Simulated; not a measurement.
## Mg (P6_3/mmc, 2 atoms in the cell): free strain along a against strain, fitted and tested on a withheld row

System: Mg (P6_3/mmc, 2 atoms in the cell), 2 Mg in the cell. From the study “Mg (P6_3/mmc, 2 atoms in the cell): modes against uniaxial strain along c”.

Method: DFT PBEsol, scalar-relativistic, plane waves, PAW; PAW set soft_1. Settings shared by all rows: cutoff 420 eV, 15×15×8 k-mesh. The PAW files were made for PBE; the program adapts parts of them to the functional of the run, but their partial waves stay those of PBE, an approximation that was not tested in this session. Only the zone centre was solved, so an instability at another wavevector cannot show here.

Stress is positive in compression; energies are extrapolated to zero smearing, and E0 is that at rest; the edges not held and the atoms are relaxed in each cell; all runs use 15×15×8 k points and Methfessel-Paxton smearing of 0.2 eV.

Computed values, one withheld:

```tsv
strain (%)	free strain along a (%)
-4	0.790
-3	0.565
-2	0.387
-1	0.207
0	0.000
1	-0.210
2	?
3	-0.681
4	-0.933
```

**Question.** Fit the rows given and predict the free strain along a at strain = 2 %.

**Law.** A free edge answers a strain in proportion at first, so a cubic holds the ratio and its change. In symbols, y = c0 + c1 x + c2 x² + c3 x³, both in %, with free strain along a in %.

**Fit.** Least squares on 8 rows gives c0 = -0.0020873, c1 = -0.20125, c2 = -0.0047797 and c3 = -8.5742e-4.

```tsv
strain (%)	computed	fit	computed − fit
-4	0.790	0.7813	0.0087
-3	0.565	0.5818	-0.0168
-2	0.387	0.3882	-0.0012
-1	0.207	0.1952	0.0118
0	0.000	-0.0021	0.0021
1	-0.210	-0.2090	-0.0010
3	-0.681	-0.6720	-0.0090
4	-0.933	-0.9384	0.0054
```

At zero strain the ratio is −c1 = 0.201, the Poisson ratio for this pair of directions.

**Prediction.** At strain = 2 % the law predicts -0.4306 %. The computed value is -0.436 %, 0.0054 below the prediction (1.3 % of it). The row lies between fitted rows, so this is an interpolation. The miss is smaller than the rms residual of the fit, 0.0088.

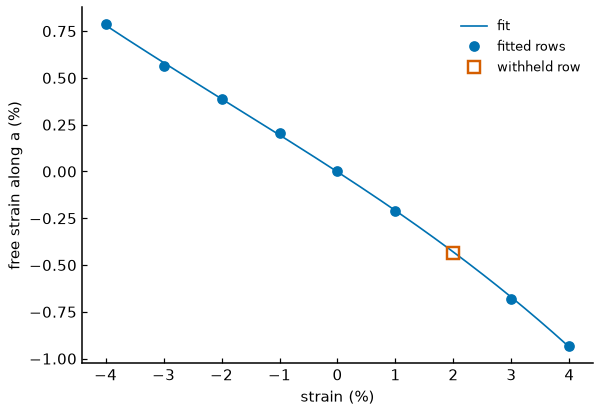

The rows, the fitted law and the withheld row.

Measured cost of this study's runs, whether or not they are used above (PBEsol, Mg, 2 atoms, k-mesh 15×15×8, cutoff 420 eV), all on 4 threads of Intel Xeon Platinum 8488C (Sapphire Rapids), shared host:

| run | runs | wall time |
| --- | --- | --- |
| cell relaxation | 10 | 3.3 to 8.1 s each |
| DFPT phonons | 9 | 8.8 to 11 s each |

[Logs are printed without paths, hosts, clocks, repeated set-up lines and the standing remarks that a program may print on its own settings, such as how far it seeks lower states.]

[Hosts, paths, dates, database ids (printed as entryN), source tags and the programs' standing remarks are cut or masked in the printed files.]
